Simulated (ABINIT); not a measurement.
Run report: Mo, single-point calculation

- system: Mo (1 atom in the cell)
- method: Kohn-Sham DFT of a periodic cell, PBEsol, JTH PAW PBE v2.0, no spin polarisation (ABINIT 10.8.3)

The structure derives from a Materials Project entry. The geometry was changed: uniaxial strain of 2 %.

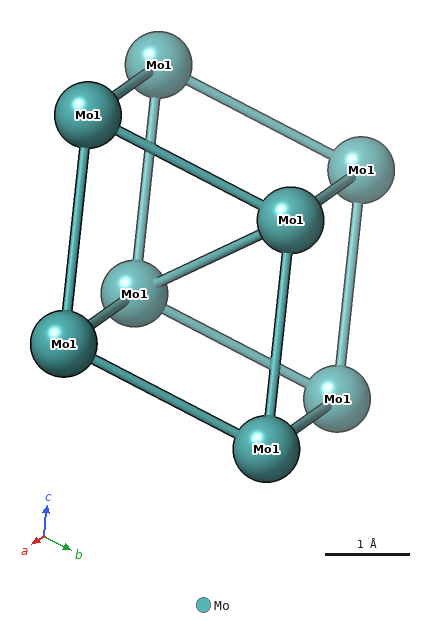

The input geometry (ball-and-stick view of the cell of the calculation, seen slightly off an axis; atoms are numbered from 1 in the order of the input). An atom can appear more than once, as a periodic image. Near neighbours in the periodic cell (some may lie outside the picture): Mo has 8 Mo at 2.76 Å.

Input
```
# Pseudopotentials
pp_dirpath "./"
pseudos "Mo.GGA_PBE-JTH.xml"

# Structure
acell 3*1.0
rprim
    -2.9929651906     2.9929651906     3.0528244944
     2.9929651906    -2.9929651906     3.0528244944
     2.9929651906     2.9929651906    -3.0528244944
ntypat 1
znucl 42
natom 1
typat 1
xred
     0.0000000000     0.0000000000     0.0000000000
chkprim 0
chksymtnons 0
tolsym 1.0e-6

# Plane-wave basis
ecut 15.0
pawecutdg 30.0
pawxcdev 0

# k points
kptopt 1
ngkpt 12 12 12
nshiftk 1
shiftk 0.0 0.0 0.0

# Exchange and correlation
ixc -116133

# Bands and occupations
nband 11
occopt 3
tsmear 0.05 eV

# SCF cycle
nstep 100
tolvrs 1.0e-9

# Output
iomode 3
prtwf 0
prtden 0
prteig 0
prtebands 0
enunit 2
```

Hardware: 1 thread of Arm Neoverse N1, 98 GiB of memory available, shared host.

Command:
```bash
abinit run.abi > log 2>&1
```

Output
```
.Version 10.8.3 of ABINIT
 Symmetries : space group I4/m m m (#139); Bravais tI (body-center tetrag.)
================================================================================
 Values of the parameters that define the memory need of the present run
     intxc =       0    ionmov =       0      iscf =      17    lmnmax =      18
     lnmax =       6     mgfft =      20  mpssoang =       3    mqgrid =    3001
     natom =       1  nloc_mem =       2    nspden =       1   nspinor =       1
    nsppol =       1      nsym =      16    n1xccc =       1    ntypat =       1
    occopt =       3   xclevel =       2
       mpw =         321          nfft =        8000          nkpt =         163
 PAW method is used; the additional fine FFT grid is defined by:
   mgfftf=        27    nfftf =     19683
================================================================================
================================================================================

--------------------------------------------------------------------------------
------------- Echo of variables that govern the present computation ------------
--------------------------------------------------------------------------------
 -outvars: echo values of preprocessed input variables --------
            acell      1.0000000000E+00  1.0000000000E+00  1.0000000000E+00 Bohr
              amu      9.59400000E+01
          chkprim           0
      chksymtnons           0
             ecut      1.50000000E+01 Hartree
           enunit           2
                       outvar_i_n : Printing only first  50 k-points.
              ixc     -116133
                       outvar_i_n : Printing only first  50 k-points.
         kptrlatt       12    0    0      0   12    0      0    0   12
          kptrlen      6.26250771E+01
            natom           1
            nband          11
            ngfft          20      20      20
          ngfftdg          27      27      27
             nkpt         163
            nstep         100
             nsym          16
           ntypat           1
                       prtocc : prtvol=0, do not print more k-points.
           occopt           3
        pawecutdg      3.00000000E+01 Hartree
         pawxcdev           0
           prtden           0
        prtebands           0
           prteig           0
            prtwf           0
            rprim     -2.9929651906E+00  2.9929651906E+00  3.0528244944E+00
                       2.9929651906E+00 -2.9929651906E+00  3.0528244944E+00
                       2.9929651906E+00  2.9929651906E+00 -3.0528244944E+00
          spgroup         139
           tolsym      1.00000000E-06
           tolvrs      1.00000000E-09
           tsmear      1.83746611E-03 Hartree
            typat      1
           useylm           1
                       outvars : Printing only first  50 k-points.
            znucl       42.00000

================================================================================

 chkinp: Checking input parameters for consistency.

================================================================================
== DATASET  1 ==================================================================

--- !DatasetInfo
iteration_state: {dtset: 1, }
dimensions: {natom: 1, nkpt: 163, mband: 11, nsppol: 1, nspinor: 1, nspden: 1, mpw: 321, }
cutoff_energies: {ecut:  15.0, pawecutdg:  30.0, }
electrons: {nelect:   1.40000000E+01, charge:   0.00000000E+00, occopt:   3.00000000E+00, tsmear:   1.83746611E-03, }
meta: {optdriver: 0, ionmov: 0, optcell: 0, iscf: 17, paral_kgb: 0, }
...

 Real(R)+Recip(G) space primitive vectors, cartesian coordinates (Bohr,Bohr^-1):
 R(1)= -2.9929652  2.9929652  3.0528245  G(1)=  0.0000000  0.1670584  0.1637828
 R(2)=  2.9929652 -2.9929652  3.0528245  G(2)=  0.1670584  0.0000000  0.1637828
 R(3)=  2.9929652  2.9929652 -3.0528245  G(3)=  0.1670584  0.1670584  0.0000000
 Unit cell volume ucvol=  1.0938686E+02 bohr^3
 Angles (23,13,12)=  1.10010468E+02  1.10010468E+02  1.08398027E+02 degrees

 Coarse grid specifications (used for wave-functions):

 getcut: wavevector=  0.0000  0.0000  0.0000  ngfft=  20  20  20
         ecut(hartree)=     15.000   => boxcut(ratio)=   2.20259

 getcut : COMMENT -
  Note that boxcut > 2.2 ; recall that boxcut=Gcut(box)/Gcut(sphere) = 2
  is sufficient for exact treatment of convolution.
  Such a large boxcut is a waste : you could raise ecut
  e.g. ecut=   18.192830 Hartrees makes boxcut=2

 Fine grid specifications (used for densities):

 getcut: wavevector=  0.0000  0.0000  0.0000  ngfft=  27  27  27
         ecut(hartree)=     30.000   => boxcut(ratio)=   2.02294

--- Pseudopotential description ------------------------------------------------
- pspini: atom type   1  psp file is ./Mo.GGA_PBE-JTH.xml
 Pseudopotential format is: paw10
 basis_size (lnmax)=  6 (lmn_size= 18), orbitals=   0   0   1   1   2   2
 Spheres core radius: rc_sph= 2.20740211
 Shapefunction is SIN type: shapef(r)=[sin(pi*r/rshp)/(pi*r/rshp)]**2
 Radius for shape functions =  1.91008465
 Compensation charge density is not taken into account in XC energy/potential

   3.87899950E+02                                ecore*ucvol(ha*bohr**3)
--------------------------------------------------------------------------------

================================================================================

--- !BeginCycle
iteration_state: {dtset: 1, }
solver: {iscf: 17, nstep: 100, nline: 4, wfoptalg: 10, }
tolerances: {tolvrs: 1.00E-09, }
...

     iter   Etot(hartree)      deltaE(h)  residm     nres2
 ETOT  1  -68.596135706680    -6.860E+01 1.934E+00 4.663E+00
 ETOT  2  -68.842446875706    -2.463E-01 4.817E-02 5.223E-01
 ETOT  3  -68.840358926744     2.088E-03 1.088E-02 6.383E-02
 ETOT  4  -68.840444360896    -8.543E-05 2.019E-03 6.401E-03
 ETOT  5  -68.840464691663    -2.033E-05 2.746E-03 1.495E-05
 ETOT  6  -68.840465419045    -7.274E-07 2.360E-03 4.488E-06
 ETOT  7  -68.840465446154    -2.711E-08 9.755E-04 3.048E-07
 ETOT  8  -68.840465447927    -1.773E-09 4.476E-04 4.222E-09
 ETOT  9  -68.840465448006    -7.924E-11 3.773E-04 1.436E-10

 At SCF step    9       nres2   =  1.44E-10 < tolvrs=  1.00E-09 =>converged.

 Cartesian components of stress tensor (hartree/bohr^3)
  sigma(1 1)=  3.89589827E-04  sigma(3 2)=  0.00000000E+00
  sigma(2 2)=  3.89589827E-04  sigma(3 1)=  0.00000000E+00
  sigma(3 3)=  6.08061237E-04  sigma(2 1)=  0.00000000E+00

--- !ResultsGS
iteration_state: {dtset: 1, }
comment   : Summary of ground state results
lattice_vectors:
- [ -2.9929652,   2.9929652,   3.0528245, ]
- [  2.9929652,  -2.9929652,   3.0528245, ]
- [  2.9929652,   2.9929652,  -3.0528245, ]
lattice_lengths: [   5.21876,    5.21876,    5.21876, ]
lattice_angles: [110.010, 110.010, 108.398, ] # degrees, (23, 13, 12)
lattice_volume:   1.0938686E+02
convergence: {deltae: -7.924E-11, res2:  1.436E-10, residm:  3.773E-04, diffor: null, }
etotal    :  -6.88404654E+01
entropy   :   0.00000000E+00
fermie    :   4.74717487E-01
cartesian_stress_tensor: # hartree/bohr^3
- [  3.89589827E-04,   0.00000000E+00,   0.00000000E+00, ]
- [  0.00000000E+00,   3.89589827E-04,   0.00000000E+00, ]
- [  0.00000000E+00,   0.00000000E+00,   6.08061237E-04, ]
pressure_GPa:  -1.3605E+01
xred      :
- [  0.0000E+00,   0.0000E+00,   0.0000E+00, Mo]
cartesian_forces: # hartree/bohr
- [ -0.00000000E+00,  -0.00000000E+00,  -0.00000000E+00, ]
force_length_stats: {min:   0.00000000E+00, max:   0.00000000E+00, mean:   0.00000000E+00, }
...

 Integrated electronic density in atomic spheres:
 ------------------------------------------------
 Atom  Sphere_radius  Integrated_density
    1        2.20740         11.22927365

================================================================================

 ----iterations are completed or convergence reached----

 Mean square residual over all n,k,spin=   62.884E-08; max=  37.725E-05
 reduced coordinates (array xred) for    1 atoms
       0.000000000000      0.000000000000      0.000000000000
 rms dE/dt=  0.0000E+00; max dE/dt=  0.0000E+00; dE/dt below (all hartree)
    1       0.000000000000      0.000000000000      0.000000000000

 cartesian coordinates (angstrom) at end:
    1      0.00000000000000     0.00000000000000     0.00000000000000

 cartesian forces (hartree/bohr) at end:
    1     -0.00000000000000    -0.00000000000000    -0.00000000000000
 frms,max,avg= 0.0000000E+00 0.0000000E+00   0.000E+00  0.000E+00  0.000E+00 h/b

 cartesian forces (eV/Angstrom) at end:
    1     -0.00000000000000    -0.00000000000000    -0.00000000000000
 frms,max,avg= 0.0000000E+00 0.0000000E+00   0.000E+00  0.000E+00  0.000E+00 e/A
 length scales=  1.000000000000  1.000000000000  1.000000000000 bohr
              =  0.529177210544  0.529177210544  0.529177210544 angstroms
 Fermi (or HOMO) energy (hartree) =   0.47472   Average Vxc (hartree)=  -0.46353
 Eigenvalues (hartree) for nkpt= 163  k points:
 kpt#   1, nband= 11, wtk=  0.00058, kpt=  0.0000  0.0000  0.0000 (reduced coord)
  -1.77271   -0.79369   -0.79340   -0.79340    0.21343    0.42665    0.42665    0.43451
   0.52957    0.53955    1.01637
      occupation numbers for kpt#   1
   2.00000    2.00000    2.00000    2.00000    2.00000    2.00000    2.00000    2.00000
   0.00000    0.00000    0.00000
 prteigrs : prtvol=0 or 1, do not print more k-points.

 Fermi (or HOMO) energy (eV) =  12.91772   Average Vxc (eV)= -12.61319
 Eigenvalues (   eV  ) for nkpt= 163  k points:
 kpt#   1, nband= 11, wtk=  0.00058, kpt=  0.0000  0.0000  0.0000 (reduced coord)
 -48.23781  -21.59740  -21.58956  -21.58956    5.80768   11.60971   11.60971   11.82361
  14.41028   14.68203   27.65689
 prteigrs : prtvol=0 or 1, do not print more k-points.

--- !EnergyTerms
iteration_state     : {dtset: 1, }
comment             : Components of total free energy in Hartree
kinetic             :  9.58596485296875E+00
hartree             :  1.04441867077184E+01
xc                  : -3.82085505031268E+00
Ewald energy        : -5.91881573025027E+01
psp_core            :  3.54612926799167E+00
local_psp           : -3.78863158679280E+01
PAW spherical_terms :  8.47867672251898E+00
internal            : -6.88403706695456E+01
'-kT*entropy'       : -9.30334123603501E-05
total_energy        : -6.88404637029580E+01
total_energy_eV     : -1.87324444717363E+03
...

--- !EnergyTermsDC
iteration_state     : {dtset: 1, }
comment             : '"Double-counting" decomposition of free energy'
band_energy         : -6.16940061927370E+00
Ewald energy        : -5.91881573025027E+01
psp_core            :  3.54612926799167E+00
xc_dc               : -9.26868773295828E+00
PAW spherical_terms :  2.23974397214897E+00
internal            : -6.88403724145940E+01
'-kT*entropy'       : -9.30334123603501E-05
total_energy_dc     : -6.88404654480064E+01
total_energy_dc_eV  : -1.87324449465881E+03
...

--- !EnergyTermsWithPAWCore
iteration_state     : {dtset: 1, }
comment             : 'Components of total free energy, including PAW core contributions'
Total energy        : -4.04687257126699E+03
Total energy DC     : -4.04687257301204E+03
Total energy (eV)   : -1.10121012625012E+05
Total energy DC (eV): -1.10121012672498E+05
...

 Cartesian components of stress tensor (hartree/bohr^3)
  sigma(1 1)=  3.89589827E-04  sigma(3 2)=  0.00000000E+00
  sigma(2 2)=  3.89589827E-04  sigma(3 1)=  0.00000000E+00
  sigma(3 3)=  6.08061237E-04  sigma(2 1)=  0.00000000E+00

-Cartesian components of stress tensor (GPa)         [Pressure= -1.3605E+01 GPa]
- sigma(1 1)=  1.14621284E+01  sigma(3 2)=  0.00000000E+00
- sigma(2 2)=  1.14621284E+01  sigma(3 1)=  0.00000000E+00
- sigma(3 3)=  1.78897792E+01  sigma(2 1)=  0.00000000E+00

== END DATASET(S) ==============================================================
================================================================================

 -outvars: echo values of variables after computation  --------
            acell      1.0000000000E+00  1.0000000000E+00  1.0000000000E+00 Bohr
           etotal     -6.8840465448E+01
            fcart     -0.0000000000E+00 -0.0000000000E+00 -0.0000000000E+00
            rprim     -2.9929651906E+00  2.9929651906E+00  3.0528244944E+00
                       2.9929651906E+00 -2.9929651906E+00  3.0528244944E+00
                       2.9929651906E+00  2.9929651906E+00 -3.0528244944E+00
           strten      3.8958982727E-04  3.8958982727E-04  6.0806123700E-04
                       0.0000000000E+00  0.0000000000E+00  0.0000000000E+00
 Calculation completed.
```

Key numbers

```csv
quantity,value
outcome,converged
space group (tolerance 0.01 Å),I4/mmm (139)
electrons treated,14
free energy,−1873.2445 eV
Fermi energy,12.918 eV
gap on the k-point mesh,none (metallic)
pressure,−13.60 GPa
largest force (length of the vector),under 0.001 eV/Å
wall time,23 s
peak memory,0.1 GiB
```

Notes

The cell is under a tension of 13.6 GPa at this level, so it is not at its equilibrium volume.
